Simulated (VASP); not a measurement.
# CuF2: the relaxed cell at several levels

Which functional gives the lattice of CuF2 as experiment finds it, and is a dearer one worth its cost? The levels: PBEsol, LDA, PBE, r2SCAN and PBEsol + D3(BJ). The start is a cell from a database of measured crystal structures.

Main program and level: VASP 6.6.1; PBEsol, no spin polarisation; plane waves and PAW (Cu, F), in the first sound run; inputs show where later runs differ.

## (1) The structure

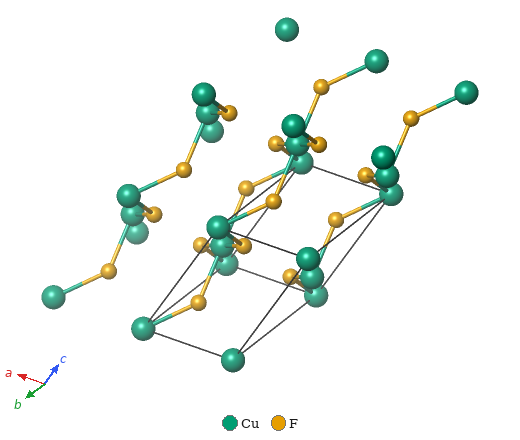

Start, viewed from a free direction; copper teal, fluorine orange. 2×1×2 cells are drawn. Bonds to atoms that aren't drawn are left out. Some periodic images of atoms are drawn too.

Coordinates:

```xyz
6
Lattice="3.3090 0.0000 0.0000 0.0000 4.5690 0.0000 -2.7705 0.0000 4.5908" Properties=species:S:1:pos:R:3 pbc="T T T"
Cu    0.0000    0.0000    0.0000
Cu   -1.3852    2.2845    2.2954
F     0.0289    1.3561    1.3548
F     1.8949    3.6406    0.9407
F     0.5097    3.2129    3.2361
F    -1.3563    0.9284    3.6502
```

## (2) Relaxation with PBEsol

The start need not lie at this functional's minimum. ISIF = 3 frees volume, shape and positions, and EDIFFG sets the threshold on forces and stress at which the search stops. PBEsol restores the gradient expansion of exchange and is tuned for the cells of solids.

The input, INCAR:

```
SYSTEM = CuF2
PREC = Accurate
ENCUT = 560
EDIFF = 1E-06
NELM = 100
ISMEAR = -1
SIGMA = 0.05
LREAL = .FALSE.
ALGO = Normal
GGA = PS
NBANDS = 31
LASPH = .TRUE.
LORBIT = 11
LWAVE = .FALSE.
LCHARG = .FALSE.
KPAR = 2
IBRION = 2
NSW = 60
ISIF = 3
EDIFFG = -0.01
```

The input, POSCAR:

```
CuF2
1.0
    3.3090000000      0.0000000000      0.0000000000
    0.0000000000      4.5690000000      0.0000000000
   -2.7704530009      0.0000000000      4.5908206423
Cu F
2 4
Direct
    0.0000000000      0.0000000000      0.0000000000
    0.0000000000      0.5000000000      0.5000000000
    0.2558000000      0.2968000000      0.2951000000
    0.7442000000      0.7968000000      0.2049000000
    0.7442000000      0.7032000000      0.7049000000
    0.2558000000      0.2032000000      0.7951000000
```

The input, KPOINTS:

```
Automatic mesh
0
Gamma
7 4 4
0 0 0
```

PAW data sets: Cu and F (PBE family, release 64).

On the command line:

```
mpirun -np 2 vasp_std
```

What it wrote:

```text
[banner, memory and clock lines left out]
running    2 mpi-ranks, on    1 nodes
 distrk:  each k-point on    1 cores,    2 groups
 distr:  one band on    1 cores,    1 groups

 POSCAR found type information on POSCAR CuF
 POSCAR found :  2 types and       6 ions
|                                                                             |
|               ----> ADVICE to this user running VASP <----                  |
|                                                                             |
|     You enforced a specific xc type in the INCAR file but a different       |
|     [... a line on the potential file left out ...]
|     I HOPE YOU KNOW WHAT YOU ARE DOING!                                     |
|                                                                             |

 LDA part: xc-table for (Slater+PW92), standard interpolation
 POSCAR, INCAR and KPOINTS ok, starting setup
 FFT: planning ... GRIDC
 FFT: planning ... GRID_SOFT
 FFT: planning ... GRID
 WAVECAR not read
 entering main loop
       N       E                     dE             d eps       ncg     rms          rms(c)
DAV:   1     0.636052958158E+03    0.63605E+03   -0.26321E+04  2885   0.242E+03
DAV:   2     0.610692758818E+02   -0.57498E+03   -0.53234E+03  3007   0.536E+02
DAV:   3    -0.270589114158E+02   -0.88128E+02   -0.85320E+02  3513   0.232E+02
DAV:   4    -0.306530169935E+02   -0.35941E+01   -0.35658E+01  3697   0.493E+01
DAV:   5    -0.307181652612E+02   -0.65148E-01   -0.65104E-01  3463   0.619E+00    0.147E+01
DAV:   6    -0.261860991296E+02    0.45321E+01   -0.35872E+01  3944   0.108E+02    0.813E+00
DAV:   7    -0.251899901647E+02    0.99611E+00   -0.55091E+00  3730   0.958E+01    0.281E+00
DAV:   8    -0.251856803594E+02    0.43098E-02   -0.10020E+00  4199   0.873E+00    0.121E+00
DAV:   9    -0.251489147388E+02    0.36766E-01   -0.74112E-02  4917   0.708E+00    0.307E-01
DAV:  10    -0.251492519028E+02   -0.33716E-03   -0.26179E-02  4276   0.320E+00    0.118E-01
DAV:  11    -0.251492549404E+02   -0.30375E-05   -0.93157E-04  4277   0.675E-01    0.294E-02
DAV:  12    -0.251492926848E+02   -0.37744E-04   -0.11924E-04  3295   0.104E-01    0.879E-03
DAV:  13    -0.251492944571E+02   -0.17723E-05   -0.46714E-06  3002   0.678E-02    0.535E-03
DAV:  14    -0.251492938300E+02    0.62714E-06   -0.16227E-06  2106   0.503E-02
   1 F= -.25149294E+02 E0= -.25127122E+02  d E =-.251493E+02
 curvature:   0.00 expect dE= 0.000E+00 dE for cont linesearch  0.000E+00
 trial: gam= 0.00000 g(F)=  0.778E-03 g(S)=  0.171E-01 ort = 0.000E+00 (trialstep = 0.100E+01)
 search vector abs. value=  0.179E-01
 bond charge predicted
       N       E                     dE             d eps       ncg     rms          rms(c)
DAV:   1    -0.253764286365E+02   -0.22713E+00   -0.48974E+00  3783   0.300E+01    0.363E+00
DAV:   2    -0.251725191172E+02    0.20391E+00   -0.86275E-01  3825   0.145E+01    0.789E-01
DAV:   3    -0.251622541316E+02    0.10265E-01   -0.31199E-02  4162   0.397E+00    0.457E-01
DAV:   4    -0.251595884202E+02    0.26657E-02   -0.34326E-03  4181   0.169E+00    0.251E-01
DAV:   5    -0.251579466325E+02    0.16418E-02   -0.25066E-03  4291   0.669E-01    0.698E-02
DAV:   6    -0.251578778428E+02    0.68790E-04   -0.41184E-04  4142   0.308E-01    0.133E-02
DAV:   7    -0.251578839870E+02   -0.61442E-05   -0.31946E-05  4128   0.845E-02    0.890E-03
DAV:   8    -0.251578831488E+02    0.83817E-06   -0.58992E-06  3062   0.218E-02
   2 F= -.25157883E+02 E0= -.25136268E+02  d E =-.858932E-02
[... from here on, the cycles between the ionic steps are left out ...]
   3 F= -.25157918E+02 E0= -.25136276E+02  d E =-.862423E-02
   4 F= -.25160836E+02 E0= -.25139084E+02  d E =-.291785E-02
   5 F= -.25167194E+02 E0= -.25145149E+02  d E =-.927547E-02
   6 F= -.25168501E+02 E0= -.25146150E+02  d E =-.105825E-01
   7 F= -.25169829E+02 E0= -.25147548E+02  d E =-.119110E-01
   8 F= -.25171387E+02 E0= -.25148992E+02  d E =-.155800E-02
   9 F= -.25171385E+02 E0= -.25148993E+02  d E =-.155622E-02
  10 F= -.25172635E+02 E0= -.25150349E+02  d E =-.124997E-02
  11 F= -.25172826E+02 E0= -.25150584E+02  d E =-.144054E-02
  12 F= -.25172835E+02 E0= -.25150696E+02  d E =-.144964E-02
  13 F= -.25172892E+02 E0= -.25150702E+02  d E =-.150703E-02
  14 F= -.25173476E+02 E0= -.25151136E+02  d E =-.583368E-03
  15 F= -.25173874E+02 E0= -.25151378E+02  d E =-.981998E-03
  16 F= -.25174070E+02 E0= -.25151252E+02  d E =-.117722E-02
  17 F= -.25174087E+02 E0= -.25151386E+02  d E =-.119489E-02
  18 F= -.25174390E+02 E0= -.25151581E+02  d E =-.302685E-03
  19 F= -.25174536E+02 E0= -.25151597E+02  d E =-.448944E-03
  20 F= -.25174696E+02 E0= -.25151680E+02  d E =-.159524E-03
  21 F= -.25174879E+02 E0= -.25151630E+02  d E =-.342726E-03
  22 F= -.25174915E+02 E0= -.25151682E+02  d E =-.357375E-04
 ZBRENT: can't locate minimum, use default step
 trial-energy change:   -0.000036  1 .order   -0.000043   -0.000039   -0.000047
 step:   2.7587(harm=  2.7587)  dis= 0.00243  next Energy=   -25.175098 (dE=-0.219E-03)
 bond charge predicted
       N       E                     dE             d eps       ncg     rms          rms(c)
DAV:   1    -0.251753083056E+02   -0.39356E-03   -0.15001E-01  3053   0.320E+00    0.228E-01
DAV:   2    -0.251751133700E+02    0.19494E-03   -0.67767E-03  4389   0.922E-01    0.929E-02
DAV:   3    -0.251749989049E+02    0.11447E-03   -0.11677E-04  4262   0.165E-01    0.405E-02
DAV:   4    -0.251749734184E+02    0.25486E-04   -0.27493E-05  4487   0.141E-01    0.886E-03
DAV:   5    -0.251749722752E+02    0.11432E-05   -0.88203E-06  3270   0.623E-02    0.312E-03
DAV:   6    -0.251749724821E+02   -0.20690E-06   -0.20809E-06  2035   0.119E-02
  23 F= -.25174972E+02 E0= -.25151793E+02  d E =-.935854E-04
 curvature:  -4.91 expect dE=-0.650E-04 dE for cont linesearch -0.577E-06
 trial: gam= 0.10082 g(F)=  0.537E-05 g(S)=  0.786E-05 ort = 0.387E-05 (trialstep = 0.110E+01)
 search vector abs. value=  0.153E-04
 reached required accuracy - stopping structural energy minimisation
```

Run time: 10 min. Hardware: 2 MPI ranks of Intel Xeon Platinum 8488C (Sapphire Rapids), shared host; peak memory 0.5 GiB; 20 min of CPU time.

The logs omit lines about the potential files and the build; timing stands in the text.

OUTCAR, selected parts (step 2):

```text
ion  position               nearest neighbor table
   1  0.000  0.000  0.000-   3 1.92   5 1.92   4 1.94   6 1.94   4 2.31   6 2.31
   2  0.000  0.500  0.500-   4 1.92   6 1.92   5 1.94   3 1.94   5 2.31   3 2.31
   3  0.256  0.297  0.295-   1 1.92   2 1.94   2 2.31
   4  0.744  0.797  0.205-   2 1.92   1 1.94   1 2.31
   5  0.744  0.703  0.705-   1 1.92   2 1.94   2 2.31
   6  0.256  0.203  0.795-   2 1.92   1 1.94   1 2.31

  LATTYP: Found a simple monoclinic cell.
 ALAT       =     3.3090000000
 B/A-ratio  =     1.3807796917
 C/A-ratio  =     1.3968875959
 COS(beta)  =    -0.1165105848

 Subroutine GETGRP returns: Found  4 space group operations
 (whereof  2 operations were pure point group operations)

The static configuration has the point symmetry S_2 .
 The point group associated with its full space group is C_2h.

 Found     45 irreducible k-points:

   k-points           NKPTS =     45   k-points in BZ     NKDIM =     45   number of bands    NBANDS=     31

   dimension x,y,z NGX =    28 NGY =   36 NGZ =   42
   dimension x,y,z NGXF=    56 NGYF=   72 NGZF=   84

   ENCUT  =  560.0 eV  41.16 Ry    6.42 a.u.   6.38  8.82 10.35*2*pi/ulx,y,z

   NELECT =      50.0000    total number of electrons

 k-points in reciprocal lattice and weights: Automatic mesh
   0.00000000  0.00000000  0.00000000       0.009
   0.14285714  0.00000000  0.00000000       0.018
   0.28571429  0.00000000  0.00000000       0.018
   0.42857143  0.00000000  0.00000000       0.018
   0.00000000  0.25000000  0.00000000       0.018
   0.14285714  0.25000000  0.00000000       0.036
   0.28571429  0.25000000  0.00000000       0.036
   0.42857143  0.25000000  0.00000000       0.036
   0.00000000  0.50000000  0.00000000       0.009
[...]
0.28571429  0.50000000  0.50000000       0.018
   0.42857143  0.50000000  0.50000000       0.018

 average (electrostatic) potential at core
       1 -68.5625       2 -68.5625       3 -77.2753       4 -77.2753       5 -77.2753
       6 -77.2753

 E-fermi :   1.7462

 k-point     1 :       0.0000    0.0000    0.0000
  band No.  band energies     occupation
    ...
     21       0.1920      2.00000
     22       0.5133      2.00000
     23       0.9337      2.00000
     24       1.6851      1.54464
     25       1.7459      1.00240
     26       2.4279      0.00000
     27       4.9194      0.00000
     28      10.6218      0.00000
     29      10.6298      0.00000
     30      11.4842      0.00000
    ...

 k-point     2 :       0.1429    0.0000    0.0000
  band No.  band energies     occupation
    ...
     21       0.3525      2.00000
     22       0.7651      2.00000
     23       0.8711      2.00000
     24       1.4622      1.99319
     25       1.5562      1.95621
     26       2.3697      0.00001
     27       5.7027      0.00000
     28      10.6479      0.00000
     29      11.2738      0.00000
     30      11.9770      0.00000
    ...

 k-point     3 :       0.2857    0.0000    0.0000
  band No.  band energies     occupation
    ...
     21       0.5727      2.00000
     22       0.7517      2.00000
     23       0.9512      2.00000
     24       1.0410      2.00000
     25       1.4025      1.99793
     26       2.3186      0.00002
     27       7.5112      0.00000
     28      10.6823      0.00000
     29      12.5157      0.00000
     30      12.6080      0.00000
    ...

  Total       -0.0127460      0.0185514      0.0010542      0.0000000      0.0000000      0.0153353
  in kB       -0.3043945      0.4430377      0.0251767      0.0000000      0.0000000      0.3662314
  external PRESSURE =       0.0546067 kB  Pullay stress =       0.0000000 kB

  energy-cutoff  :      560.00
  volume of cell :       67.09
      direct lattice vectors                 reciprocal lattice vectors
     3.144249774  0.000000000 -0.084709254     0.323151312  0.000000000  0.189689295
     0.000000000  4.624403910  0.000000000     0.000000000  0.216244087  0.000000000
    -2.751902964  0.000000000  4.688092970     0.005839028  0.000000000  0.216733850

 POSITION                                       TOTAL-FORCE (eV/Angst)
 -----------------------------------------------------------------------------------
      0.00000      0.00000      0.00000         0.000000      0.000000      0.000000
     -1.37595      2.31220      2.34405         0.000000      0.000000      0.000000
      0.02875      1.36435      1.35948         0.004592     -0.001946     -0.001723
      1.73955      3.67655      0.89986        -0.004592     -0.001946      0.001723
      0.36360      3.26006      3.24391        -0.004592      0.001946      0.001723
     -1.34721      0.94786      3.70352         0.004592      0.001946     -0.001723
 -----------------------------------------------------------------------------------
    total drift:                                0.000000      0.000000     -0.000000

  FREE ENERGIE OF THE ION-ELECTRON SYSTEM (eV)
  ---------------------------------------------------
  free  energy   TOTEN  =       -25.1749724821 eV

  energy  without entropy=      -25.1286128771  energy(sigma->0) =      -25.15179268

 reached required accuracy - stopping structural energy minimisation

 total charge
# of ion       s       p       d       tot
------------------------------------------
    1        0.286   0.329   9.107   9.722
    2        0.286   0.329   9.107   9.722
    3        1.734   4.317   0.000   6.051
    4        1.734   4.317   0.000   6.051
    5        1.734   4.317   0.000   6.051
    6        1.734   4.317   0.000   6.051
--------------------------------------------------
tot          7.509  17.927  18.213  43.649

[... 3 further parts left out ...]
```

This run has no spin polarisation, although Cu can carry a moment. The k-mesh is coarse for a metal. The PAW data sets were made with PBE, which is usual practice but a small mismatch for other functionals. Oxides and halides of Cu are often magnetic insulators, and a metal at this level, without U or exact exchange, may be an artefact. The run keeps the 4 symmetry operations of its start, so it cannot find a distortion of lower symmetry.

Relaxation path (22 of 23):

```csv
step,energy less that of the first step (eV),largest force (eV/Å),pressure (GPa),volume (Å³)
1,0.0000,0.0635,-1.81,69.41
2,-0.0086,0.0219,0.36,68.10
3,-0.0086,0.0202,0.33,68.17
4,-0.0115,0.0263,0.30,68.11
5,-0.0179,0.0464,0.16,67.95
6,-0.0192,0.0886,0.17,67.56
7,-0.0205,0.0715,0.18,67.73
8,-0.0221,0.0272,-0.59,67.98
9,-0.0221,0.0293,-0.53,67.96
10,-0.0233,0.0339,-0.10,67.67
11,-0.0235,0.0390,-0.03,67.56
13,-0.0236,0.0444,0.13,67.46
14,-0.0242,0.0326,0.07,67.43
15,-0.0246,0.0222,0.01,67.40
16,-0.0248,0.0048,-0.08,67.34
17,-0.0248,0.0118,-0.08,67.36
18,-0.0251,0.0085,0.07,67.24
19,-0.0252,0.0134,0.26,67.09
20,-0.0254,0.0125,0.16,67.11
21,-0.0256,0.0145,-0.06,67.17
22,-0.0256,0.0148,-0.08,67.15
23,-0.0257,0.0053,0.01,67.09
```

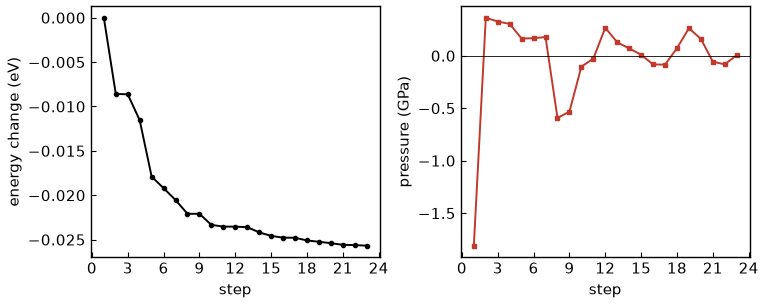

Energy and pressure along the relaxation.

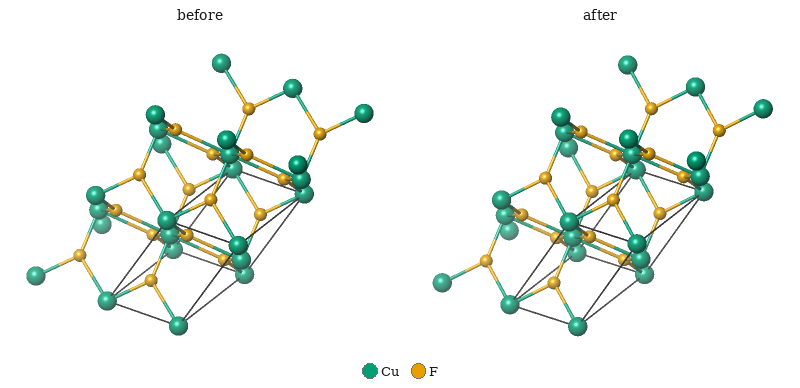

The structure before and after the relaxation, drawn at the same scale. Bonds to atoms that aren't drawn are left out.

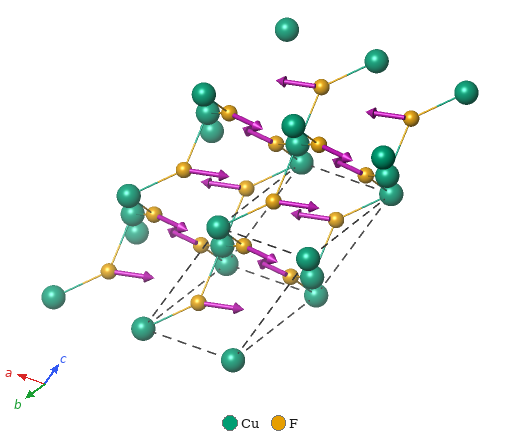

Displacements in the relaxation, exaggerated, measured against the changing cell; the longest in the cell stands for 0.04 Å. Bonds to atoms that aren't drawn are left out. 2×1×2 cells are drawn. Some periodic images of atoms are drawn too.

| cell as run | before | after | change |
| --- | --- | --- | --- |
| a (Å) | 3.309 | 3.145 | -4.9 % |
| b (Å) | 4.569 | 4.624 | +1.2 % |
| c (Å) | 5.362 | 5.436 | +1.4 % |
| β (°) | 121.11 | 121.96 | +0.7 % |
| volume (Å³/atom) | 11.57 | 11.18 | -3.3 % |

The atoms that moved most (Å, as changes of fractional coordinates times the final cell):

| atom | dx | dy | dz | length |
| --- | --- | --- | --- | --- |
| F6 | 0.037 | 0.008 | -0.002 | 0.038 |
| F5 | -0.037 | 0.008 | 0.002 | 0.038 |
| F4 | -0.037 | -0.008 | 0.002 | 0.038 |
| F3 | 0.037 | -0.008 | -0.002 | 0.038 |

Final coordinates:

```xyz
6
Lattice="3.1442 0.0000 -0.0847 0.0000 4.6244 0.0000 -2.7519 0.0000 4.6881" Properties=species:S:1:pos:R:3 pbc="T T T"
Cu    0.0000    0.0000    0.0000
Cu   -1.3760    2.3122    2.3440
F     0.0287    1.3643    1.3595
F     1.7396    3.6765    0.8999
F     0.3636    3.2601    3.2439
F    -1.3472    0.9479    3.7035
```

Numbers from this step:

```
electrons                       : 50
bands                           : 31
irreducible k-points            : 45
symmetry operations             : 4
free energy (TOTEN)             : -25.17 eV
energy at zero smearing         : -25.15 eV
Fermi energy                    : 1.746 eV
pressure                        : 0.005461 GPa
metallic                        : yes
SCF cycles over all ionic steps : 155
```

It ends with a largest force of 0.005 eV/Å and a pressure of 0.01 GPa. The volume lies -3.3 % from that of the database's start, which holds the thermal and zero-point expansion of its experiment. The conventional cell has a = 3.145, b = 4.624 and c = 5.436 Å.

(Part 1 of 3 ends here.)

[Lines on the potential files, build, host, timing and source positions are cut from VASP's logs without a mark.]

[Logs are printed without paths, hosts, clocks, repeated set-up lines and the standing remarks that a program may print on its own settings, such as how far it seeks lower states.]

[Hosts, paths, dates, database ids (printed as entryN), source tags and the programs' standing remarks are cut or masked in the printed files.]

[A measured line is paired with the nearest computed mode of its activity, which favours agreement.]

[In band tables of VASP the shares of atoms and orbitals are scaled to a sum of 1 inside the atoms' spheres.]
